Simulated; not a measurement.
Geometry relaxation of CaTiSe3 (part 1 of 2)

CaTiSe3 (R3m, 5 atoms in the cell), computed with DFT, PBE, plane waves, PAW, no spin polarisation.

The structure was made by swapping elements on the sites of another compound; it need not be a known phase. Figures and captions count atoms from 1; the log counts them from 0 in places.

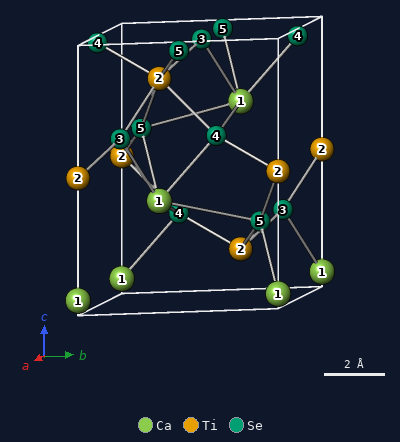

Fig. 1: The input geometry (ball-and-stick view of the cell 3 times as large as that of the calculation, set on its symmetry axes, seen slightly off an axis; atoms are numbered from 1 in the order of the input). An atom can appear more than once, as a periodic image.

Input
```yaml
crystal:
  lattice:
    - [3.5181244963, 2.031190125, 3.0287723879]
    - [-3.5181244963, 2.031190125, 3.0287723879]
    - [0.0, -4.06238025, 3.0287723879]
  atoms:
    - { symbol: Ca, position: [0.0551844375, 0.0551844375, 0.0551844375] }
    - { symbol: Ti, position: [0.508870706, 0.508870706, 0.508870706] }
    - { symbol: Se, position: [0.4622585284, 0.9825287999, 0.4622585284] }
    - { symbol: Se, position: [0.4622585284, 0.4622585284, 0.9825287999] }
    - { symbol: Se, position: [0.9825287999, 0.4622585284, 0.4622585284] }
basis:
  ecutwfc: 420
kpoints:
  mp_grid: { grid: [6, 6, 6], shift: [0.5, 0.5, 0.5] }
hamiltonian:
  xc: pbe
scf:
  occupations: { method: gaussian, width: 0.1 }
output:
  forces: true
  eigenvalues: true
  stress: true
relax:
  adjacent_minimum: "off"
  f_tol: 0.01
  max_steps: 60
  cell: { stress_tol: 0.1 }
```

Hardware: 1 thread of Arm Neoverse V1, 24 GiB of memory available, shared host.

Command:
```bash
dft run input.yaml --threads 1 --pin off --max-ram 2560MiB --backend cpu --events-out ev --progress --plain --runs-dir out
```

The program's output
```
Engine: dft, aarch64-unknown-linux-gnu
Pseudopotentials: kind: paw
Pseudopotential: Ca, paw, valence charge 10, recommended cutoff 420 eV (normal), Ca.paw
Pseudopotential: Ti, paw, valence charge 12, recommended cutoff 420 eV (normal), Ti.paw
Pseudopotential: Se, paw, valence charge 16, recommended cutoff 420 eV (normal), Se.paw
Functional definition: PBE
  parameter kappa = 0.804
  parameter beta = 0.06672455060314922
  exchange = pbe_x(kappa = kappa, mu = beta*pi^2/3)
  correlation = pbe_c(beta = beta)
Crystal: 5 atoms, lattice volume = 129.861 Å³
Basis set: ecut = 420 eV, 2543 PW (Γ), exchange–correlation on 72×72×72 points (8 copies of the dense FFT grid, shifted against one another)
Bands: 42, of which v1, the nominal top of the filled ones, is band 35 counted from 1 (34 counted from 0)
Symmetry: 6 space group operations
Space group: R3m (ITA 160), of the structure as read, at distance tolerance 5.1e-5 Å
k-points: 28 of 216 (time reversal used)
Non-local potential: Ca, projectors of the file, l = 0: 3, l = 1: 2, l = 2: 2
Non-local potential: Ti, projectors of the file, l = 0: 3, l = 1: 2, l = 2: 3, l = 3: 1
Non-local potential: Se, projectors of the file, l = 0: 2, l = 1: 2, l = 2: 3, l = 3: 1
PAW form: soft (Blöchl's): semilocal exchange-correlation on the pseudo side does not see the compensation charge
PAW one-centre angular grid: Ca, 110 points (default); XC on 64 Gauss nodes
PAW one-centre angular grid: Ti, 590 points (default); XC on 64 Gauss nodes
PAW one-centre angular grid: Se, 590 points (default); XC on 64 Gauss nodes
Initial density: superposition of atomic densities (neutral atoms: chi_scale 0, normalization atom), corrected by the library's trained network
Initial wavefunctions: pseudopotential atomic-orbital guess
Functional: x = pbe(κ = 0.804, μ = 0.2195149727645171), c = pbe(β = 0.06672455060314922)
SCF iter   1: F=—  HF=-20729.628986 eV  |F-HF|=—  |Δ(HF+E_count)|=         —  Δρ=3.45e-3  dr2=2.63e-2  ethr=1.77e-3  ⟨swp⟩=6.8  Hψ=4747  notcnv=0
preconditioner: auto → Resta (q_TF=auto, 2.461 Å⁻¹)  ε∞=6.1  [insulator: Δε(μ)=0.192 eV  Ē_g=7.062 eV  σ=0.100 eV  W_gap=0.77  n_scr=26 (ndim 8)  ℏωp=16.0 eV  f_vac=0.088  D(μ)=0.21/eV (n_scr^D=0)  ε∞_Penn≈6.1]
SCF iter   2: F=—  HF=-20729.629021 eV  |F-HF|=—  |Δ(HF+E_count)|=   3.56e-5  Δρ=3.58e-3  dr2=2.50e-2  ethr=3.76e-5  ⟨swp⟩=2.0  Hψ=1794  notcnv=0  defer=6
SCF iter   3: F=—  HF=-20729.626608 eV  |F-HF|=—  |Δ(HF+E_count)|=   2.41e-3  Δρ=1.14e-3  dr2=2.74e-3  ethr=3.58e-5  ⟨swp⟩=2.0  Hψ=1395  notcnv=0  defer=6
SCF iter   4: F=—  HF=-20729.626525 eV  |F-HF|=—  |Δ(HF+E_count)|=   8.32e-5  Δρ=2.39e-4  dr2=1.04e-4  ethr=3.91e-6  ⟨swp⟩=2.0  Hψ=1367  notcnv=0  defer=6
SCF iter   5: F=—  HF=-20729.626548 eV  |F-HF|=—  |Δ(HF+E_count)|=   2.33e-5  Δρ=6.08e-5  dr2=7.34e-6  ethr=1.48e-7  ⟨swp⟩=3.0  Hψ=1987  notcnv=0  defer=6
SCF iter   6: F=—  HF=-20729.626611 eV  |F-HF|=—  |Δ(HF+E_count)|=   6.29e-5  Δρ=2.95e-5  dr2=1.59e-6  ethr=1.05e-8  ⟨swp⟩=2.0  Hψ=2107  notcnv=0  defer=4
SCF iter   7: F=—  HF=-20729.626612 eV  |F-HF|=—  |Δ(HF+E_count)|=   8.93e-7  Δρ=9.51e-6  dr2=2.39e-7  ethr=2.27e-9  ⟨swp⟩=2.0  Hψ=1359  notcnv=0  defer=4
SCF iter   8: F=-20729.626612 eV  HF=-20729.626612 eV  |F-HF|=1.55e-8  |Δ(HF+E_count)|=   1.63e-7  Δρ=3.64e-6  dr2=3.14e-8  ethr=1.43e-10  ⟨swp⟩=7.8  Hψ=4923  notcnv=0
SCF 1 converged in 8 iterations: F = -20729.626612 eV  dr2 = 3.14e-8
  greatest PAW one-centre occupation: 1.000 electrons in one spin orbital (limit 2), on the Se atom at site 2 (counted from 0), in its partial waves of l = 2
relax step   1: F+E_penalty+E_count = -20729.62661220 eV  Δ(F+E_penalty+E_count) = +0.000e0 eV  max|allowed force component| = 8.140e-2 eV/Å  Δτ_max = 0.0000 Å  P = +0.165 GPa  Ω = 129.861 Å³  (8 SCF iters, dr2 threshold 1.00e-7 eV, accepted)
Crystal: 5 atoms, lattice volume = 130.664 Å³
Basis set: ecut = 420 eV, 2597 PW (Γ), exchange–correlation on 72×72×72 points (8 copies of the dense FFT grid, shifted against one another)
Initial density: handed on by an earlier stage of this run
Initial wavefunctions: those handed on with the density
iter 1 solved again at ethr=1.33e-6 eV; its pass at ethr=3.10e-3 eV (dr2=9.33e-4 eV) is discarded
SCF iter   1: F=—  HF=-20729.628203 eV  |F-HF|=—  |Δ(HF+E_count)|=         —  Δρ=7.39e-4  dr2=9.05e-4  ethr=1.33e-6  ⟨swp⟩=2.3  Hψ=5346  notcnv=0
preconditioner: auto → Resta (q_TF=auto, 2.459 Å⁻¹)  ε∞=6.1  [insulator: Δε(μ)=0.154 eV  Ē_g=7.032 eV  σ=0.100 eV  W_gap=0.63  n_scr=26 (ndim 8)  ℏωp=15.9 eV  f_vac=0.091  D(μ)=0.31/eV (n_scr^D=0)  ε∞_Penn≈6.1]
SCF iter   2: F=—  HF=-20729.628062 eV  |F-HF|=—  |Δ(HF+E_count)|=   1.41e-4  Δρ=5.15e-4  dr2=4.37e-4  ethr=1.29e-6  ⟨swp⟩=2.0  Hψ=1564  notcnv=0
SCF iter   3: F=—  HF=-20729.628051 eV  |F-HF|=—  |Δ(HF+E_count)|=   1.13e-5  Δρ=4.72e-4  dr2=5.22e-4  ethr=6.25e-7  ⟨swp⟩=2.0  Hψ=2121  notcnv=0
SCF iter   4: F=—  HF=-20729.627994 eV  |F-HF|=—  |Δ(HF+E_count)|=   5.67e-5  Δρ=8.02e-5  dr2=7.37e-6  ethr=6.25e-7  ⟨swp⟩=1.8  Hψ=1246  notcnv=0
SCF iter   5: F=—  HF=-20729.628062 eV  |F-HF|=—  |Δ(HF+E_count)|=   6.81e-5  Δρ=2.32e-5  dr2=8.79e-7  ethr=1.05e-8  ⟨swp⟩=2.0  Hψ=1594  notcnv=0
SCF iter   6: F=-20729.628062 eV  HF=-20729.628062 eV  |F-HF|=8.59e-8  |Δ(HF+E_count)|=   2.28e-7  Δρ=8.60e-6  dr2=1.68e-7  ethr=5.92e-10  ⟨swp⟩=5.4  Hψ=4763  notcnv=0
SCF 2 converged in 6 iterations: F = -20729.628062 eV  dr2 = 1.68e-7
relax step   2: F+E_penalty+E_count = -20729.62806230 eV  Δ(F+E_penalty+E_count) = -1.450e-3 eV  max|allowed force component| = 6.447e-2 eV/Å  Δτ_max = 0.0082 Å  P = -0.056 GPa  Ω = 130.664 Å³  energy of the carried Pulay correction = -4.535e-5 eV  (6 SCF iters, dr2 threshold 4.14e-7 eV, accepted)
Crystal: 5 atoms, lattice volume = 130.834 Å³
iter 1 solved again at ethr=4.03e-6 eV; its pass at ethr=3.10e-3 eV (dr2=2.82e-3 eV) is discarded
SCF iter   1: F=—  HF=-20729.629235 eV  |F-HF|=—  |Δ(HF+E_count)|=         —  Δρ=1.25e-3  dr2=3.10e-3  ethr=4.03e-6  ⟨swp⟩=2.0  Hψ=4846  notcnv=0
preconditioner: auto → Resta (q_TF=auto, 2.458 Å⁻¹)  ε∞=6.1  [insulator: Δε(μ)=0.178 eV  Ē_g=7.026 eV  σ=0.100 eV  W_gap=0.71  n_scr=26 (ndim 8)  ℏωp=15.9 eV  f_vac=0.091  D(μ)=0.27/eV (n_scr^D=0)  ε∞_Penn≈6.1]
SCF iter   2: F=—  HF=-20729.628697 eV  |F-HF|=—  |Δ(HF+E_count)|=   5.38e-4  Δρ=8.14e-4  dr2=1.37e-3  ethr=4.03e-6  ⟨swp⟩=2.0  Hψ=1426  notcnv=0
SCF iter   3: F=—  HF=-20729.628595 eV  |F-HF|=—  |Δ(HF+E_count)|=   1.03e-4  Δρ=6.95e-4  dr2=1.00e-3  ethr=1.95e-6  ⟨swp⟩=2.0  Hψ=1537  notcnv=0
SCF iter   4: F=—  HF=-20729.628470 eV  |F-HF|=—  |Δ(HF+E_count)|=   1.25e-4  Δρ=9.53e-5  dr2=1.33e-5  ethr=1.43e-6  ⟨swp⟩=2.0  Hψ=1293  notcnv=0
SCF iter   5: F=—  HF=-20729.628558 eV  |F-HF|=—  |Δ(HF+E_count)|=   8.78e-5  Δρ=1.87e-5  dr2=7.68e-7  ethr=1.90e-8  ⟨swp⟩=2.6  Hψ=1716  notcnv=0
SCF iter   6: F=-20729.628558 eV  HF=-20729.628558 eV  |F-HF|=2.31e-8  |Δ(HF+E_count)|=   6.41e-8  Δρ=7.49e-6  dr2=1.12e-7  ethr=3.71e-10  ⟨swp⟩=5.3  Hψ=4993  notcnv=0
SCF 3 converged in 6 iterations: F = -20729.628558 eV  dr2 = 1.12e-7
  greatest PAW one-centre occupation: 1.000 electrons in one spin orbital (limit 2), on the Se atom at site 3 (counted from 0), in its partial waves of l = 2
relax step   3: F+E_penalty+E_count = -20729.62855781 eV  Δ(F+E_penalty+E_count) = -4.955e-4 eV  max|allowed force component| = 3.105e-2 eV/Å  Δτ_max = 0.0156 Å  P = -0.028 GPa  Ω = 130.834 Å³  energy of the carried Pulay correction = -5.492e-5 eV  (6 SCF iters, dr2 threshold 2.60e-7 eV, accepted)
Crystal: 5 atoms, lattice volume = 130.777 Å³
iter 1 solved again at ethr=1.68e-6 eV; its pass at ethr=3.10e-3 eV (dr2=1.18e-3 eV) is discarded
SCF iter   1: F=—  HF=-20729.628186 eV  |F-HF|=—  |Δ(HF+E_count)|=         —  Δρ=8.13e-4  dr2=1.18e-3  ethr=1.68e-6  ⟨swp⟩=2.0  Hψ=4356  notcnv=0
preconditioner: auto → Resta (q_TF=auto, 2.458 Å⁻¹)  ε∞=6.1  [insulator: Δε(μ)=0.189 eV  Ē_g=7.035 eV  σ=0.100 eV  W_gap=0.74  n_scr=26 (ndim 8)  ℏωp=15.9 eV  f_vac=0.091  D(μ)=0.24/eV (n_scr^D=0)  ε∞_Penn≈6.1]
SCF iter   2: F=—  HF=-20729.628139 eV  |F-HF|=—  |Δ(HF+E_count)|=   4.75e-5  Δρ=7.45e-4  dr2=1.02e-3  ethr=1.68e-6  ⟨swp⟩=2.0  Hψ=1662  notcnv=0
SCF iter   3: F=—  HF=-20729.628029 eV  |F-HF|=—  |Δ(HF+E_count)|=   1.10e-4  Δρ=2.84e-4  dr2=1.07e-4  ethr=1.46e-6  ⟨swp⟩=1.8  Hψ=1212  notcnv=0
SCF iter   4: F=—  HF=-20729.628011 eV  |F-HF|=—  |Δ(HF+E_count)|=   1.74e-5  Δρ=5.79e-5  dr2=5.46e-6  ethr=1.52e-7  ⟨swp⟩=2.0  Hψ=1427  notcnv=0
SCF iter   5: F=—  HF=-20729.628097 eV  |F-HF|=—  |Δ(HF+E_count)|=   8.58e-5  Δρ=1.72e-5  dr2=3.95e-7  ethr=7.80e-9  ⟨swp⟩=3.1  Hψ=2172  notcnv=0
SCF iter   6: F=—  HF=-20729.628097 eV  |F-HF|=—  |Δ(HF+E_count)|=   3.91e-8  Δρ=5.93e-6  dr2=8.95e-8  ethr=8.61e-11  ⟨swp⟩=4.5  Hψ=4373  notcnv=0
SCF iter   7: F=-20729.628097 eV  HF=-20729.628097 eV  |F-HF|=1.82e-9  |Δ(HF+E_count)|=   3.01e-8  Δρ=2.80e-6  dr2=2.10e-8  ethr=8.61e-11  ⟨swp⟩=4.9  Hψ=4538  notcnv=0
SCF 4 converged in 7 iterations: F = -20729.628097 eV  dr2 = 2.10e-8
  greatest PAW one-centre occupation: 1.000 electrons in one spin orbital (limit 2), on the Se atom at site 4 (counted from 0), in its partial waves of l = 2
relax step   4: F+E_penalty+E_count = -20729.62809699 eV  Δ(F+E_penalty+E_count) = +4.608e-4 eV  max|allowed force component| = 6.536e-2 eV/Å  Δτ_max = 0.0076 Å  P = +0.121 GPa  Ω = 130.777 Å³  energy of the carried Pulay correction = -5.174e-5 eV  (7 SCF iters, dr2 threshold 6.03e-8 eV, rejected (line search))
Crystal: 5 atoms, lattice volume = 130.808 Å³
iter 1 solved again at ethr=1.04e-6 eV; its pass at ethr=3.10e-3 eV (dr2=7.29e-4 eV) is discarded
SCF iter   1: F=—  HF=-20729.628707 eV  |F-HF|=—  |Δ(HF+E_count)|=         —  Δρ=6.19e-4  dr2=7.33e-4  ethr=1.04e-6  ⟨swp⟩=2.0  Hψ=4323  notcnv=0
preconditioner: auto → Resta (q_TF=auto, 2.458 Å⁻¹)  ε∞=6.1  [insulator: Δε(μ)=0.190 eV  Ē_g=7.033 eV  σ=0.100 eV  W_gap=0.75  n_scr=26 (ndim 8)  ℏωp=15.9 eV  f_vac=0.091  D(μ)=0.23/eV (n_scr^D=0)  ε∞_Penn≈6.1]
SCF iter   2: F=—  HF=-20729.628687 eV  |F-HF|=—  |Δ(HF+E_count)|=   2.00e-5  Δρ=5.96e-4  dr2=6.83e-4  ethr=1.04e-6  ⟨swp⟩=2.0  Hψ=1662  notcnv=0
SCF iter   3: F=—  HF=-20729.628613 eV  |F-HF|=—  |Δ(HF+E_count)|=   7.37e-5  Δρ=2.16e-4  dr2=6.54e-5  ethr=9.76e-7  ⟨swp⟩=1.7  Hψ=1207  notcnv=0
SCF iter   4: F=—  HF=-20729.628685 eV  |F-HF|=—  |Δ(HF+E_count)|=   7.18e-5  Δρ=3.73e-5  dr2=2.17e-6  ethr=9.34e-8  ⟨swp⟩=2.0  Hψ=1416  notcnv=0
SCF iter   5: F=—  HF=-20729.628684 eV  |F-HF|=—  |Δ(HF+E_count)|=   1.67e-6  Δρ=1.32e-5  dr2=2.15e-7  ethr=3.10e-9  ⟨swp⟩=2.2  Hψ=2076  notcnv=0
SCF iter   6: F=—  HF=-20729.628684 eV  |F-HF|=—  |Δ(HF+E_count)|=   1.16e-8  Δρ=4.00e-6  dr2=3.98e-8  ethr=3.07e-10  ⟨swp⟩=2.5  Hψ=2174  notcnv=0
SCF iter   7: F=—  HF=-20729.628684 eV  |F-HF|=—  |Δ(HF+E_count)|=   1.53e-8  Δρ=1.69e-6  dr2=8.06e-9  ethr=5.68e-11  ⟨swp⟩=2.0  Hψ=1575  notcnv=0
SCF iter   8: F=—  HF=-20729.628684 eV  |F-HF|=—  |Δ(HF+E_count)|=   5.05e-9  Δρ=4.64e-7  dr2=4.24e-10  ethr=1.15e-11  ⟨swp⟩=2.0  Hψ=1595  notcnv=0
SCF iter   9: F=-20729.628684 eV  HF=-20729.628684 eV  |F-HF|=4.73e-11  |Δ(HF+E_count)|=  7.31e-10  Δρ=1.49e-7  dr2=4.20e-11  ethr=1.00e-12  ⟨swp⟩=4.0  Hψ=3806  notcnv=0
SCF 5 converged in 9 iterations: F = -20729.628684 eV  dr2 = 4.20e-11
relax step   5: F+E_penalty+E_count = -20729.62868362 eV  Δ(F+E_penalty+E_count) = -1.258e-4 eV  max|allowed force component| = 2.729e-3 eV/Å  Δτ_max = 0.0029 Å  P = +0.003 GPa  Ω = 130.808 Å³  energy of the carried Pulay correction = -5.348e-5 eV  (9 SCF iters, accepted)
Initial wavefunctions: pseudopotential atomic-orbital guess (no wavefunctions were taken with the density)
iter 1 solved again at ethr=7.16e-8 eV; its pass at ethr=3.10e-3 eV (dr2=5.01e-5 eV) is discarded
SCF iter   1: F=—  HF=-20729.625099 eV  |F-HF|=—  |Δ(HF+E_count)|=         —  Δρ=3.14e-4  dr2=3.64e-6  ethr=7.16e-8  ⟨swp⟩=3.0  Hψ=7510  notcnv=0
preconditioner: auto → Resta (q_TF=auto, 2.458 Å⁻¹)  ε∞=6.1  [insulator: Δε(μ)=0.182 eV  Ē_g=7.031 eV  σ=0.100 eV  W_gap=0.72  n_scr=26 (ndim 8)  ℏωp=15.9 eV  f_vac=0.091  D(μ)=0.25/eV (n_scr^D=0)  ε∞_Penn≈6.1]
SCF iter   2: F=—  HF=-20729.627831 eV  |F-HF|=—  |Δ(HF+E_count)|=   2.73e-3  Δρ=1.59e-4  dr2=8.61e-7  ethr=5.20e-9  ⟨swp⟩=2.0  Hψ=1600  notcnv=0
SCF iter   3: F=—  HF=-20729.628677 eV  |F-HF|=—  |Δ(HF+E_count)|=   8.46e-4  Δρ=4.57e-5  dr2=1.18e-6  ethr=1.23e-9  ⟨swp⟩=2.0  Hψ=1688  notcnv=0
SCF iter   4: F=—  HF=-20729.628725 eV  |F-HF|=—  |Δ(HF+E_count)|=   4.77e-5  Δρ=1.69e-5  dr2=1.67e-7  ethr=1.23e-9  ⟨swp⟩=2.0  Hψ=1383  notcnv=0
SCF iter   5: F=—  HF=-20729.628733 eV  |F-HF|=—  |Δ(HF+E_count)|=   7.67e-6  Δρ=4.90e-6  dr2=2.00e-8  ethr=2.38e-10  ⟨swp⟩=1.7  Hψ=1206  notcnv=0
SCF iter   6: F=—  HF=-20729.628734 eV  |F-HF|=—  |Δ(HF+E_count)|=   6.82e-7  Δρ=1.12e-6  dr2=4.19e-9  ethr=2.86e-11  ⟨swp⟩=2.0  Hψ=1396  notcnv=0
SCF iter   7: F=-20729.628734 eV  HF=-20729.628734 eV  |F-HF|=1.75e-10  |Δ(HF+E_count)|=   1.57e-8  Δρ=2.31e-7  dr2=1.11e-10  ethr=1.00e-12  ⟨swp⟩=3.0  Hψ=4395  notcnv=0
SCF 6 converged in 7 iterations: F = -20729.628734 eV  dr2 = 1.11e-10
relax step   6: F+E_penalty+E_count = -20729.62873352 eV  Δ(F+E_penalty+E_count) = -4.990e-5 eV  max|allowed force component| = 2.740e-3 eV/Å  Δτ_max = 0.0000 Å  P = +0.003 GPa  Ω = 130.808 Å³  stress off target by 4.99e-3 GPa  SCF on the basis re-selected at this cell (its energy is not comparable with the rows above)  (7 SCF iters)
```

Timing: the run behind this (5 atoms in its input) took 1.8 min of wall time on one thread of Arm Neoverse V1. The machine was shared, and the program was a development build.
